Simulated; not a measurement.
## Energy of LiRh along an even scaling of the cell

System: LiRh (P-6m2, 2 atoms in the cell).
Method: Kohn-Sham DFT of a periodic cell, HSE03, built-in PAW, no spin polarisation.

The 6 runs differ only in the geometry, by an even scaling of the cell at fixed fractional positions. The structure derives from a Materials Project entry.

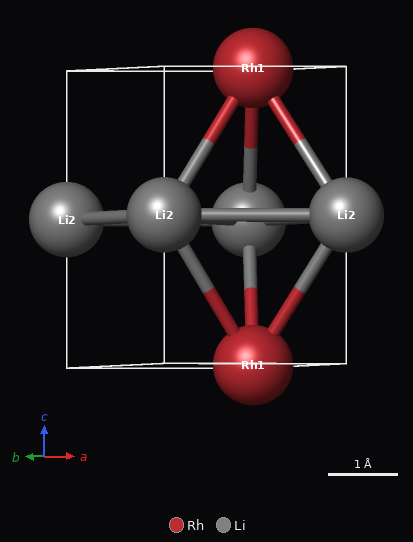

Figure 1. The structure of run 4 (ball-and-stick view of the cell of the calculation, seen at an oblique angle; atoms are numbered from 1 in the order of the input).

### Input of run 4
```yaml
crystal:
  lattice:
    - [2.6698658758, 0.0, 0.0]
    - [-1.3349329379, 2.3121716731, 0.0]
    - [0.0, 0.0, 4.3552582544]
  atoms:
    - { symbol: Rh, position: [0.6666666667, 0.3333333333, 0.0] }
    - { symbol: Li, position: [0.0, 0.0, 0.5] }
hamiltonian:
  xc: { exchange: pbe, correlation: pbe, exx: { coeff: 0.25, omega: 0.3 } }
  pseudopotentials: { kind: paw }
kpoints:
  mp_grid: { grid: [6, 6, 3] }
scf:
  occupations: { method: fermi_dirac, width: 0.05 }
output:
  forces: true
  stress: true
  eigenvalues: true
```

Command:
```bash
dft run input.yaml --threads 2 --pin off --max-ram 5632MiB --backend cpu --events-out ev --progress --plain --runs-dir out
```

Run 5 differs from it as follows:
```diff
-    - [2.6698658758, 0.0, 0.0]
-    - [-1.3349329379, 2.3121716731, 0.0]
-    - [0.0, 0.0, 4.3552582544]
+    - [2.687203153, 0.0, 0.0]
+    - [-1.3436015765, 2.3271861956, 0.0]
+    - [0.0, 0.0, 4.3835399446]
```

### Results, with one run withheld

| run | volume per atom (Å³) | free energy per atom, from the lowest run given (meV) | pressure (GPa) |
| --- | --- | --- | --- |
| 1 | 12.389 | 7.49 | 6.03 |
| 2 | 12.652 | 0.24 | 2.85 |
| 3 | 13.179 | 0.00 | −2.49 |
| 4 | 13.443 | 5.95 | −4.71 |
| 5 | 13.707 | ? | ? |
| 6 | 13.970 | 27.86 | −8.43 |

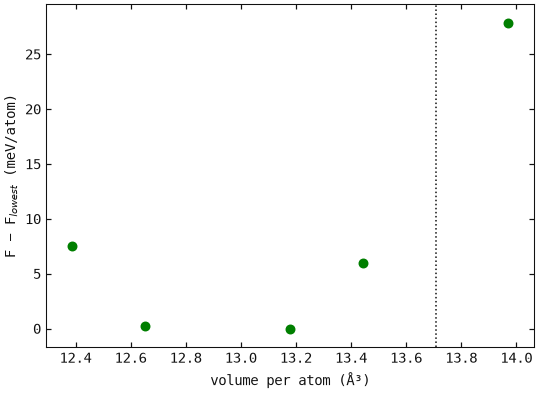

Figure 2. Free energy per atom of the runs given; the dotted line marks run 5.

What should run 5 give?

A cubic polynomial in V^(−2/3) (the Birch–Murnaghan form), fitted to the 5 runs given, misses them by at most 0.01 meV per atom. With x = V^(−2/3) − 0.17989 Å⁻², it reads F = −0.98601 − 1244.5 x + 3.5414e+05 x² + 8.2746e+05 x³ (meV per atom). At run 5 it gives 15.40 meV per atom, and the run itself gives 15.37. The slope of the fit gives a pressure −dF/dV of −6.70 GPa there, and the run prints −6.68 GPa. The fit has its minimum at 12.918 Å³ per atom, where V d²F/dV² gives 130 GPa. Cell shape and fractional positions are held, so this is the stiffness under even scaling; the relaxed bulk modulus wasn't computed.

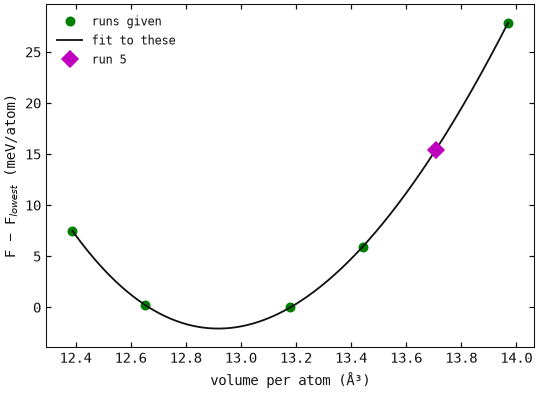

Figure 3. The fit and the withheld run.

### Output, shortened to warnings, some set-up lines, iterations and results (run 5)
```
Warning: output.stress: scf.convergence.dr2_threshold = 1e-7 eV (the SCF's general default) is looser than the 2e-10 eV advised for a printed stress (1e-10 eV for each atom of the cell: 2). What an SCF threshold leaves in a stress goes as its square root, and in the free energy as the threshold itself, and one threshold admits the most on a small cell: of the crystals measured, under no hybrid …
Warning: output.stress: scf.exx.energy_threshold = 1e-6 eV is looser than the 2e-8 eV advised for a stress under a hybrid functional (1e-8 eV for each atom of the cell: 2). Every SCF of the exchange loop can meet its threshold on dr2 while the loop round them stops early: no threshold on dr2 bounds what that leaves in the stress. Set scf.exx.energy_threshold to 2e-8 eV or tighter. The threshold …
Basis set: ecut = 420 eV, 549 PW (Γ), exchange–correlation on 36×36×60 points (8 copies of the dense FFT grid, shifted against one another)
Symmetry: 12 space group operations
k-points: 14 of 108 (time reversal used)
Initial density: superposition of atomic densities (neutral atoms: chi_scale 0, normalization atom), corrected by the library's trained network
[...]
SCF iter   1: F=—  HF=-6607.963753 eV  |F-HF|=—  |Δ(HF+E_count)|=         —  Δρ=1.33e-2  dr2=1.01e-2  ethr=1.77e-3  ⟨swp⟩=7.1  Hψ=818  notcnv=0
SCF iter   2: F=—  HF=-6607.961945 eV  |F-HF|=—  |Δ(HF+E_count)|=   1.81e-3  Δρ=6.68e-3  dr2=2.69e-3  ethr=5.04e-5  ⟨swp⟩=3.1  Hψ=399  notcnv=0  defer=6
SCF iter   3: F=—  HF=-6607.961094 eV  |F-HF|=—  |Δ(HF+E_count)|=   8.51e-4  Δρ=5.44e-4  dr2=2.73e-5  ethr=1.56e-7  ⟨swp⟩=4.1  Hψ=840  notcnv=0  defer=1
SCF iter   4: F=—  HF=-6607.961095 eV  |F-HF|=—  |Δ(HF+E_count)|=   1.28e-6  Δρ=1.97e-4  dr2=8.43e-6  ethr=1.36e-7  ⟨swp⟩=3.1  Hψ=471  notcnv=0  defer=1
SCF iter   5: F=—  HF=-6607.961094 eV  |F-HF|=—  |Δ(HF+E_count)|=   1.63e-6  Δρ=3.33e-5  dr2=9.23e-8  ethr=4.21e-8  ⟨swp⟩=3.1  Hψ=395  notcnv=0  defer=1
[... 11 lines ...]
SCF iter   2: F=—  HF=-6609.876996 eV  |F-HF|=—  |Δ(HF+E_count)|=   3.56e-8  Δρ=2.83e-5  dr2=8.37e-8  ethr=2.24e-9  ⟨swp⟩=3.1  Hψ=426  notcnv=0
SCF iter   3: F=—  HF=-6609.876996 eV  |F-HF|=—  |Δ(HF+E_count)|=   1.37e-8  Δρ=3.08e-6  dr2=2.81e-8  ethr=3.05e-10  ⟨swp⟩=2.1  Hψ=341  notcnv=0
SCF iter   4: F=—  HF=-6609.876996 eV  |F-HF|=—  |Δ(HF+E_count)|=   1.37e-7  Δρ=9.94e-6  dr2=2.91e-8  ethr=6.26e-12  ⟨swp⟩=4.3  Hψ=656  notcnv=0
SCF iter   5: F=-6609.876996 eV  HF=-6609.876996 eV  |F-HF|=5.46e-12  |Δ(HF+E_count)|=   6.85e-9  Δρ=4.78e-7  dr2=7.58e-11  ethr=6.26e-12  ⟨swp⟩=4.0  Hψ=517  notcnv=0
SCF 3 converged in 5 iterations: F = -6609.876996 eV  dr2 = 7.58e-11
  Residual-converged pass: ⟨swp⟩=2.0  Hψ=259  notcnv=0  max |occ|·‖R‖ = 2.4e-6 eV (tolerance 2.4e-6 eV)  dr2=7.58e-11  dr2_onsite=7.46e-12  max |Δocc| = 7.4e-13
hybrid outer 2: dexx = +1.644e-7 eV, tail = 5.68e-9 eV, Δε = 2.37e-3 eV (about 5.77e-5 eV left of the loop's levels)
hybrid SCF converged: 2 outer / 11 inner (+7 warm-up), last move |dexx| = 1.64e-7 eV, tail = 5.68e-9 eV
Stability not checked: this state was not tested for a lower state beside it, because the functional holds exact exchange (a hybrid, or Hartree-Fock), whose exchange loop this test does not read (fock_operator; see scf.lower_state_search)
Free energy (F): -6609.876996 eV
Frozen-core exchange: fock
Harris-Foulkes:  -6609.876996 eV  (|F-HF|=5.46e-12)
Internal energy: -6609.865436 eV  (E = F + TS)
E sigma→0 (E₀):  -6609.871216 eV
Entropy (-TS):   -0.011560 eV (-5.780 meV/atom)
Fermi energy:    11.227600 eV
--- Per-component energies (eV) ---
  E_band       = -350.962773
  E_kinetic    = 595.740927
  E_local      = -2595.015339  (includes V_loc(G=0)·N_el)
  E_nonlocal   = 321.417272
  E_hartree    = 973.758122
  E_xc         = -188.057320
  E_vxc        = -233.723565  (∫ρ·V_xc dr)
  E_exx        = -69.933032  (= α·E_x^exact, valence–valence)
  E_paw        = -3584.238364  (= ΣΔE_a)
  E_vpaw       = -247.032996  (= ΣTr[D̂ρ^β])
  E_aug_tail   = 0.000880  (compensation charges beyond the density's cutoff)
  E_ewald      = -2063.020774
  E_core_change = -0.517807  (= ΣΔE_core)
  E_smearing   = -0.011560  (= −TS)
  E_closure    = 0.000000  (closes the sum)
  Σ components = -6609.876996   (vs F -6609.876996, Δ=0.00e0)
--- Forces (eV/Å), atoms counted from 1 ---
  atom   1  Rh     0.00000000    -0.00000000    -0.00000000
  atom   2  Li    -0.00000000     0.00000000     0.00000000
  max |Σ_I F_I| component: 2.43e-17 eV/Å
--- Stress (GPa, compression-positive) ---
       -7.527267      -0.000000      -0.000000
        0.000000      -7.527267       0.000000
       -0.000000       0.000000      -4.994150
  P = ⅓ Tr σ = -6.6829 GPa (-66.829 kbar)
```

The program warns: the exchange loop's threshold is looser than advised for the stress; the SCF threshold is looser than advised for the printed stress.

Time and hardware: 6 timed runs behind this (HSE03 single point; inputs of 2 atoms) took 6.3 to 7.4 s of wall time each (median 6.7 s), on 2 threads of Intel Xeon Platinum 8581C (Emerald Rapids). The hosts were shared, and the program was a development build.
